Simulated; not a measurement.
# GeHF3: single-point calculation

The run: single-point calculation of GeHF3. Method and program: RKS SPW92 (LDA)/def2-TZVPP.

The geometry comes from this level: PBE0-D4/def2-TZVP.

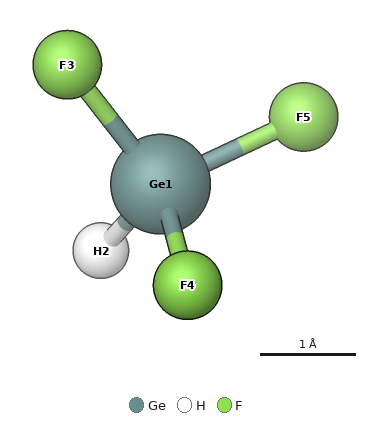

Figure 1. The structure as given in the input (ball-and-stick view, seen at a tilt; atoms are numbered from 1 in the order of the input). Sticks mark near contacts. Bond lengths as drawn: F–Ge 1.71 Å and Ge–H 1.52 Å.

**Input file**
```yaml
crystal:
  periodic: [false, false, false]
  atoms:
    - {symbol: Ge, position_ang: [-0.998201, 0.225405, -0.076266]}
    - {symbol: H, position_ang: [-1.127160, -1.074187, 0.694251]}
    - {symbol: F, position_ang: [-0.223638, 0.014307, -1.582931]}
    - {symbol: F, position_ang: [-2.513672, 0.937439, -0.409284]}
    - {symbol: F, position_ang: [-0.091309, 1.397198, 0.771670]}
basis:
  gaussian: {orbitals: def2-TZVPP}
hamiltonian: {xc: lda}
```

Hardware: 8 threads of Arm Neoverse V1, 23 GiB of memory available, shared host.

Launched with:
```bash
dft run in.yaml --threads 8 --pin off --events-out ev --progress --plain --max-ram 19148MiB
```

**What the program printed**
```
Functional definition: SPW92
  name "SPW92"
  cite "Dirac, Proc. Camb. Phil. Soc. 26, 376 (1930) doi:10.1017/S0305004100016108"
  cite "Slater, Phys. Rev. 81, 385 (1951) doi:10.1103/PhysRev.81.385"
  cite "Perdew & Wang, Phys. Rev. B 45, 13244 (1992) doi:10.1103/PhysRevB.45.13244"
  exchange = slater_x
  correlation = pw_c
885 factors; their error is unknown
mean field evaluation 1: about -64549.3031 eV, gradient 6.4e1 eV
mean field evaluation 2: about -64525.8494 eV, gradient 1.5e2 eV
mean field evaluation 4: about -64554.2395 eV, gradient 4.2e0 eV
mean field evaluation 8: about -64554.2570 eV, gradient 2.5e-2 eV
mean field evaluation 16: about -64554.2431 eV, gradient 4.0e-5 eV
mean field -64554.24314883 eV, -2372.3246792818 hartree, gradient 4.0e-5 eV, S^2 0.000000; 0 other end points of the search recorded, 0 dependent functions left out
reference -64554.24317181 eV, -2372.3246801264 hartree; 30, 30 occupied and 125, 125 virtual orbitals, 885 factors
Total energy: -64554.24317181 eV, -2372.3246801264 hartree
```

**Key numbers**

- outcome: converged
- total energy: −64554.2432 eV
- SCF solution under orbital rotations: stable
- peak memory: 0.46 GiB

The run behind this (5 atoms in its input) took 0.35 s of wall time on 8 threads of Arm Neoverse V1. The machine was shared, so the time is rough. The program was a development build.
